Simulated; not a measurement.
**Geometry relaxation of YbSi31 (part 1 of 2)**

- system: YbSi31 (defect cell, 32 atoms in the cell)
- method: DFT PBE+U, scalar-relativistic, plane waves, PAW, Ueff = 6 eV on Yb f, spin-polarised

The structure derives from a Materials Project entry. It belongs to a series of runs on one base structure; here: Yb_Si, charge +0, started again with the moment and shell of the trivalent ion.

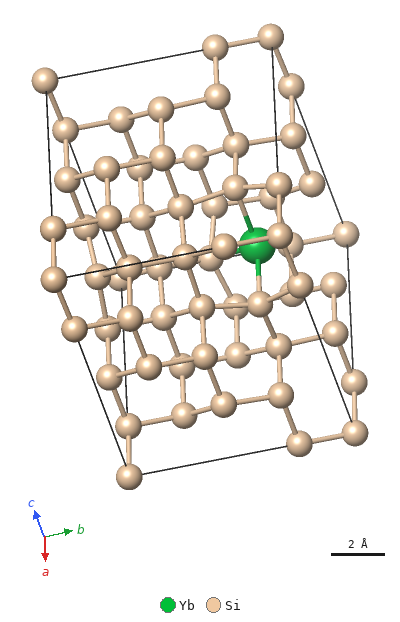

Figure 1. The starting structure (ball-and-stick view of the cell of the calculation, seen at an oblique angle). An atom can appear more than once, as a periodic image. Near neighbours in the periodic cell (some may lie outside the picture): Yb has 4 Si at 2.78 Å; Si has 4 Si at 2.32 to 2.37 Å; Si has 3 Si at 2.32 Å and 1 Yb at 2.78 Å.

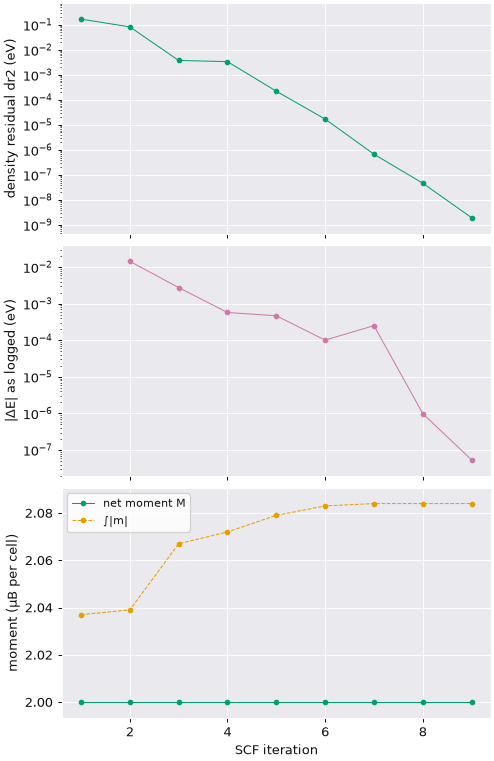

Figure 2. Convergence of the self-consistent field: density residual dr2, size of the energy change and magnetic moment against the SCF iteration. The residual falls at every step. The net moment stays at 2.0 μB per cell.

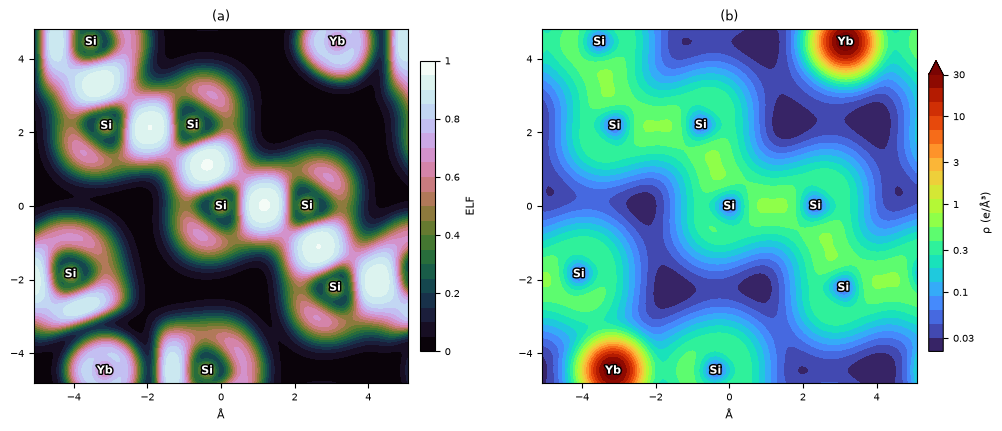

Figure 3. (a) electron localisation function; (b) valence electron density on the (001) plane of the calculation cell. The section cuts through Yb and Si sites. Si–Si (2.34 Å): ρ at the midpoint is about 0.58 e/Å³, a local maximum along the line; the ELF peaks at about 0.95 between the atoms (localised, shared-pair bonding). Yb–Si (2.78 Å): the density is about 0.29 e/Å³ at the midpoint; the ELF is about 0.40 at the midpoint; a polar contact without a shared pair, in a metal. Away from the nuclei the density in this plane falls to 0.02 e/Å³ at its lowest. The strong features right at Yb lie inside the PAW spheres (semicore, d or f shells) and say nothing about bonding. The fields are those of the smooth PAW valence density.

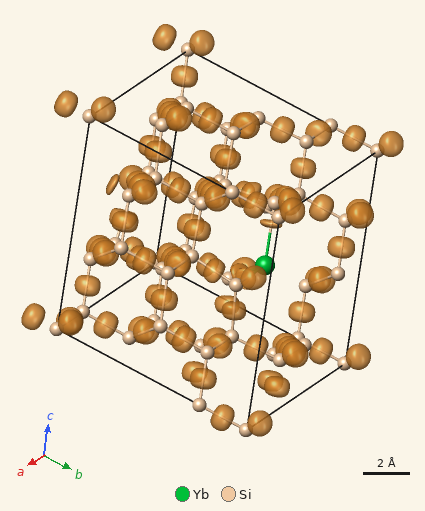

Figure 4. Isosurface of the ELF at 0.85 (orange), seen at an oblique angle. Core shells and regions of very low density are left out. Sticks mark near contacts. The outline is the calculation cell. Along the contacts the grid gives the following. Yb–Si (2.78 Å): the ELF is about 0.40 at the midpoint (a polar contact without a shared pair, in a metal).

The input that produced these results follows, with the program's output.

The input
```yaml
crystal:
  lattice:
    - [-5.4700936474, -5.4700936474, -5.4700936474]
    - [5.4700936474, 5.4700936474, -5.4700936474]
    - [5.4700936474, -5.4700936474, 5.4700936474]
  atoms:
    - { symbol: Yb, position: [0.5, 0.75, 0.5], spin: 1.0 }
    - { symbol: Si, position: [0.5, 0.4947372991, 0.7526407067] }
    - { symbol: Si, position: [0.2447372991, 0.75, 0.7526407067] }
    - { symbol: Si, position: [0.5, 0.25, 0.0] }
    - { symbol: Si, position: [0.2473592933, 0.4973592933, -0.0079034076] }
    - { symbol: Si, position: [0.0, 0.75, 0.0] }
    - { symbol: Si, position: [0.5, 0.0026407067, 0.2447372991] }
    - { symbol: Si, position: [0.2473592933, 0.2420965924, 0.2473592933] }
    - { symbol: Si, position: [-0.0079034076, 0.4973592933, 0.2473592933] }
    - { symbol: Si, position: [0.7526407067, 0.75, 0.2447372991] }
    - { symbol: Si, position: [0.2447372991, 0.0026407067, 0.5] }
    - { symbol: Si, position: [0.0, 0.25, 0.5] }
    - { symbol: Si, position: [0.7526407067, 0.4947372991, 0.5] }
    - { symbol: Si, position: [0.0079034076, 0.0052627009, 0.7552627009] }
    - { symbol: Si, position: [0.7552627009, 0.2579034076, 0.7552627009] }
    - { symbol: Si, position: [0.7552627009, 0.0052627009, 0.0079034076] }
    - { symbol: Si, position: [0.5, 0.75, 0.7936655683] }
    - { symbol: Si, position: [0.5, 0.497089109, 0.0012550895] }
    - { symbol: Si, position: [0.247089109, 0.75, 0.0012550895] }
    - { symbol: Si, position: [0.5, 0.2512550895, 0.247089109] }
    - { symbol: Si, position: [0.2063344317, 0.4563344317, 0.2063344317] }
    - { symbol: Si, position: [0.0012550895, 0.75, 0.247089109] }
    - { symbol: Si, position: [0.5, 0.0436655683, 0.5] }
    - { symbol: Si, position: [0.247089109, 0.2512550895, 0.5] }
    - { symbol: Si, position: [0.0012550895, 0.497089109, 0.5] }
    - { symbol: Si, position: [0.7936655683, 0.75, 0.5] }
    - { symbol: Si, position: [0.2541659806, 0.002910891, 0.752910891] }
    - { symbol: Si, position: [0.9987449105, 0.2487449105, 0.7458340194] }
    - { symbol: Si, position: [0.752910891, 0.5041659806, 0.752910891] }
    - { symbol: Si, position: [-0.0012550895, -0.0041659806, -0.0012550895] }
    - { symbol: Si, position: [0.7458340194, 0.2487449105, -0.0012550895] }
    - { symbol: Si, position: [0.752910891, 1.002910891, 0.2541659806] }
  host:
    lattice:
      - [0.0, 2.7350468237, 2.7350468237]
      - [2.7350468237, 0.0, 2.7350468237]
      - [2.7350468237, 2.7350468237, 0.0]
    atoms:
      - { symbol: Si, position: [0.25, 0.25, 0.25] }
      - { symbol: Si, position: [0.0, 0.0, 0.0] }
basis:
  ecutwfc: 420
  xc_grid: 2
kpoints:
  mp_grid: { grid: [2, 2, 2], shift: [0.5, 0.5, 0.5] }
hamiltonian:
  xc: pbe
  hubbard: { sites: [{ species: Yb, l: f, u_eff: 6.0 }] }
scf:
  occupations: { method: gaussian, width: 0.02 }
  lower_state_search: "off"
output:
  forces: true
  stress: false
  eigenvalues: true
  populations: true
  hubbard: { sites: [{ species: Yb, l: f }] }
  charged_corrections:
    defect_position: [0.5, 0.75, 0.5]
    epsilon: [[12.9837, 0.0, 0.0], [0.0, 12.9837, 0.0], [0.0, 0.0, 12.9837]]
  write_density: true
  write_potential: true
  elf: true
  volumetric_format: npy
magnetization:
  spin_polarized: true
relax:
  adjacent_minimum: "off"
  f_tol: 0.03
  max_steps: 40
checkpoint:
  read: start.run
  write: ck
  compress: false
  write_wavefunctions: false
  write_every: 100000
```

Command:
```bash
dft run input.yaml --threads 8 --pin off --max-ram 16384MiB --backend cpu --events-out ev --progress --plain --runs-dir out
```

The program's output
```
Yb: projections on atomic orbitals take those of the free atom [Kr 4d10] 4f14 5s2 5p6 5d0 6s2, of charge +0.00 (hamiltonian.pseudopotentials.projection_atoms); the dataset's partial waves leave at most 1.5e-4 of an orbital's norm unspanned inside its sphere
Si: projections on atomic orbitals take those of the free atom [Ne] 3s2 3p2, of charge +0.00 (hamiltonian.pseudopotentials.projection_atoms); the dataset's partial waves leave at most 6.1e-8 of an orbital's norm unspanned inside its sphere
Engine: dft, aarch64-unknown-linux-gnu
Pseudopotentials: kind: paw
Pseudopotential: Yb, paw, valence charge 24, recommended cutoff 420 eV (normal), Yb.paw
Pseudopotential: Si, paw, valence charge 4, recommended cutoff 420 eV (normal), Si.paw
Functional definition: PBE
  parameter kappa = 0.804
  parameter beta = 0.06672455060314922
  exchange = pbe_x(kappa = kappa, mu = beta*pi^2/3)
  correlation = pbe_c(beta = beta)
Crystal: 32 atoms, lattice volume = 654.703 Å³
Basis set: ecut = 420 eV, 12839 PW (Γ), exchange–correlation on 128×128×128 points (8 copies of the dense FFT grid, shifted against one another)
Bands: 107, of which v1, the nominal top of the filled ones, is band 74 counted from 1 (73 counted from 0)
Symmetry: 24 space group operations
Space group: I-43m (ITA 217), of the structure as read, at distance tolerance 8.7e-5 Å
Magnetic group: BNS 217.78 (UNI 1580), of the structure as read, at distance tolerance 8.7e-5 Å
k-points: 2 of 8 (time reversal used)
Non-local potential: Yb, projectors of the file, l = 0: 3, l = 1: 2, l = 2: 2, l = 3: 3
Non-local potential: Si, projectors of the file, l = 0: 2, l = 1: 2, l = 2: 2
PAW form: soft (Blöchl's): semilocal exchange-correlation on the pseudo side does not see the compensation charge
PAW one-centre angular grid: Yb, 590 points (default); XC on 64 Gauss nodes
PAW one-centre angular grid: Si, 110 points (default); XC on 64 Gauss nodes
Initial density: read from a saved state, or passed on in memory by an earlier SCF of this step, an earlier step, the calling program or the single point that the run made first
Stability of the state it starts from, as read at its close in the collinear treatment: not read negative (Ritz values of 1 − χ₀K, real part plus size of imaginary part, from 0.42 to 0.71, by its mixing steps under the symmetry group of the SCF that read it); its run was given moments
Starting moments: Σ|m| = 1 μB on 1 of 32 sites; this step starts from the density that it was given
Initial wavefunctions: pseudopotential atomic-orbital guess
Functional: x = pbe(κ = 0.804, μ = 0.2195149727645171), c = pbe(β = 0.06672455060314922)
iter 1 solved again at ethr=1.17e-4 eV; its pass at ethr=3.10e-3 eV (dr2=1.73e-1 eV) is discarded
SCF iter   1: F=—  HF=-33501.654157 eV  |F-HF|=—  |Δ(HF+E_count)|=         —  Δρ=2.83e-3 (↑2.83e-3 ↓1.53e-3)  dr2=1.71e-1  dr2_m=6.46e-3  M=2.000 μB ∫|m|=2.037 μB  β_m=0.30  ethr=1.17e-4  ⟨swp⟩=6.5  Hψ=2761  notcnv=0
preconditioner: auto → Resta (q_TF=auto, 2.129 Å⁻¹)  ε∞=6.5  [insulator: Δε(μ)=0.172 eV  Ē_g=7.349 eV  σ=0.020 eV  W_gap=0.67  n_scr=86 (ndim 8)  ℏωp=17.2 eV  f_vac=0.000  D(μ)=19.28/eV (n_scr^D=140)  ε∞_Penn≈6.5]
spin=Collinear: Resta preconditioning applied to the charge; magnetization (m = ρ↑ − ρ↓) channel mixes plain (no charge-response kernel on spin).
SCF iter   2: F=—  HF=-33501.639748 eV  |F-HF|=—  |Δ(HF+E_count)|=   1.44e-2  Δρ=2.07e-3 (↑2.07e-3 ↓1.10e-3)  dr2=8.38e-2  dr2_m=3.90e-3  M=2.000 μB ∫|m|=2.039 μB  β_m=0.65  ethr=1.15e-4  ⟨swp⟩=1.2  Hψ=429  notcnv=0
SCF iter   3: F=—  HF=-33501.636989 eV  |F-HF|=—  |Δ(HF+E_count)|=   2.76e-3  Δρ=4.41e-4 (↑3.88e-4 ↓4.41e-4)  dr2=3.80e-3  dr2_m=1.81e-4  M=2.000 μB ∫|m|=2.067 μB  β_m=0.62  ethr=5.66e-5  ⟨swp⟩=3.8  Hψ=918  notcnv=0
SCF iter   4: F=—  HF=-33501.637565 eV  |F-HF|=—  |Δ(HF+E_count)|=   5.75e-4  Δρ=3.99e-4 (↑3.59e-4 ↓3.99e-4)  dr2=3.41e-3  dr2_m=8.49e-5  M=2.000 μB ∫|m|=2.072 μB  β_m=0.52  ethr=2.57e-6  ⟨swp⟩=2.0  Hψ=856  notcnv=0
SCF iter   5: F=—  HF=-33501.637096 eV  |F-HF|=—  |Δ(HF+E_count)|=   4.68e-4  Δρ=9.87e-5 (↑8.59e-5 ↓9.87e-5)  dr2=2.24e-4  dr2_m=8.08e-6  M=2.000 μB ∫|m|=2.079 μB  β_m=0.72  ethr=2.30e-6  ⟨swp⟩=2.0  Hψ=817  notcnv=0
SCF iter   6: F=—  HF=-33501.637197 eV  |F-HF|=—  |Δ(HF+E_count)|=   1.01e-4  Δρ=2.13e-5 (↑2.08e-5 ↓2.13e-5)  dr2=1.72e-5  dr2_m=1.54e-7  M=2.000 μB ∫|m|=2.083 μB  β_m=0.86  ethr=1.51e-7  ⟨swp⟩=2.0  Hψ=639  notcnv=0
SCF iter   7: F=—  HF=-33501.637448 eV  |F-HF|=—  |Δ(HF+E_count)|=   2.51e-4  Δρ=4.58e-6 (↑4.50e-6 ↓4.58e-6)  dr2=6.78e-7  dr2_m=2.77e-8  M=2.000 μB ∫|m|=2.084 μB  β_m=0.93  ethr=1.16e-8  ⟨swp⟩=2.0  Hψ=623  notcnv=0
iter 8 did not close the SCF: its close was put off for a magnetic moment that had not settled (scf_convergence_deferred on its scf_iter line)
SCF iter   8: F=-33501.637449 eV  HF=-33501.637449 eV  |F-HF|=2.98e-8  |Δ(HF+E_count)|=   9.93e-7  Δρ=1.54e-6 (↑1.20e-6 ↓1.54e-6)  dr2=4.70e-8  dr2_m=4.34e-9  M=2.000 μB ∫|m|=2.084 μB  β_m=0.97  ethr=6.76e-11  ⟨swp⟩=17.0  Hψ=3601  notcnv=0
SCF iter   9: F=-33501.637449 eV  HF=-33501.637449 eV  |F-HF|=2.93e-9  |Δ(HF+E_count)|=   5.37e-8  Δρ=2.19e-7 (↑2.17e-7 ↓2.19e-7)  dr2=1.96e-9  dr2_m=7.78e-11  M=2.000 μB ∫|m|=2.084 μB  ethr=3.18e-11  ⟨swp⟩=6.0  Hψ=2263  notcnv=0
SCF 1 converged in 9 iterations: F = -33501.637449 eV  dr2 = 1.96e-9
  greatest PAW one-centre occupation: 0.997 electrons in one spin orbital (limit 2), on the Yb atom at site 0 (counted from 0), in its partial waves of l = 0
relax step   1: F+E_penalty+E_count = -33501.63744902 eV  Δ(F+E_penalty+E_count) = +0.000e0 eV  max|allowed force component| = 1.407e-2 eV/Å  Δτ_max = 0.0000 Å  (9 SCF iters, accepted)
SCF converged after 9 iterations
Magnetization: 2.0000 μB (75.0000 up, 73.0000 down)
Absolute magnetization: 2.0864 μB (∫|ρ↑−ρ↓|, with the PAW one-centre terms)
Spin contamination: 0.0118 ħ² per cell (⟨S²⟩ above its minimum at these occupations)
Per-site moments (μB) at R_I (Å): [(0.12367667701656855, 1.1477105428087448), (0.005745801826989227, 0.9562030937039592), (0.005745801826989192, 0.9562030937039594), (0.020403649868329536, 0.9640553867320741), (0.005745801826989288, 0.9562030937039588), (0.020403649868329574, 0.9640553867320736), (0.00574580182698929, 0.9562030937039595), (0.005745801826989197, 0.9562030937039595), (0.005745801826989286, 0.956203093703959), (0.005745801826989246, 0.9562030937039595), (0.0057458018269893095, 0.9562030937039595), (0.02040364986832959, 0.9640553867320741), (0.005745801826989319, 0.9562030937039594), (0.0057458018269892636, 0.9562030937039595), (0.005745801826989281, 0.9562030937039594), (0.005745801826989248, 0.9562030937039595), (0.10452880390791583, 0.9562030937039592), (0.015155834437324864, 0.9640553867320741), (0.015155834437324971, 0.9640553867320739), (0.015155834437324782, 0.9640553867320741), (0.10452880390791564, 0.9562030937039588), (0.015155834437324761, 0.9640553867320739), (0.10452880390791588, 0.9562030937039594), (0.015155834437324758, 0.9640553867320741), (0.015155834437324737, 0.9640553867320741), (0.10452880390791582, 0.9562030937039594), (0.015155834437324793, 0.9640553867320741), (0.015155834437324723, 0.9640553867320744), (0.01515583443732485, 0.9640553867320744), (0.015155834437324767, 0.9640553867320736), (0.015155834437324808, 0.9640553867320749), (0.015155834437324926, 0.9640553867320741)]
Free energy (F): -33501.637449 eV
Harris-Foulkes:  -33501.637449 eV  (|F-HF|=2.93e-9)
Internal energy: -33501.633592 eV  (E = F + TS)
E sigma→0 (E₀):  -33501.635521 eV
Entropy (-TS):   -0.003857 eV (-0.121 meV/atom)
Fermi energy:    6.831058 eV
--- Per-component energies (eV) ---
  E_band       = 73.261201
  E_kinetic    = 1609.879765
  E_local      = -9468.561304  (includes V_loc(G=0)·N_el)
  E_nonlocal   = 1368.014461
  E_hartree    = 4115.014484
  E_xc         = -1874.794547
  E_vxc        = -1653.186868  (∫ρ·V_xc dr)
  E_hubbard    = 0.186268  (on-site DFT+U / exact-exchange correction)
  E_vhub       = -41.440119  (the Hubbard potential's part of the band-sum identity)
  E_paw        = -23257.164996  (= ΣΔE_a)
  E_vpaw       = 28.526741  (= ΣTr[D̂ρ^β])
  E_aug_tail   = 0.000196  (compensation charges beyond the density's cutoff)
  E_ewald      = -5994.207921
  E_smearing   = -0.003857  (= −TS)
  E_closure    = -0.000000  (closes the sum)
  Σ components = -33501.637449   (vs F -33501.637449, Δ=0.00e0)
```

Run time: the PBE+U relaxation behind this (32 atoms in its input) took 12 s of wall time on 8 threads of Arm Neoverse V1, with a peak memory of 1.7 GiB. The machine was shared, so the time is rough. The program was a development build.
